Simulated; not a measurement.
Hf⁺ (Z = 72, 71 electrons); electrons: [Xe] 4f14 6s2 6p1 (high spin). Method: scalar-relativistic Kohn-Sham, PBEsol, spin-polarised, spherical densities, finite nucleus; computed with the in-house radial solver.

```
Z 72
configuration [Xe] 4f14 6s2 6p1
relativity scalar-relativistic
functional pbe_sol,pbe_sol
spin polarised
nucleus finite rms 5.347 fm
c 137.035999084
```

Wanted: the radial spin density.

The curve integrates to 1 unpaired electron, held by 6p (+1). Its largest value, 0.368 electrons/bohr, lies near r = 3.4 bohr. Regions of the opposite sign are negligible.

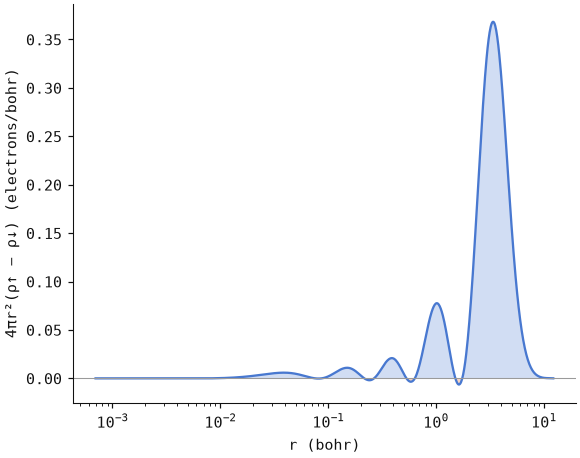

Time and hardware: the run behind this took 0.38 s on one thread (processor not recorded).
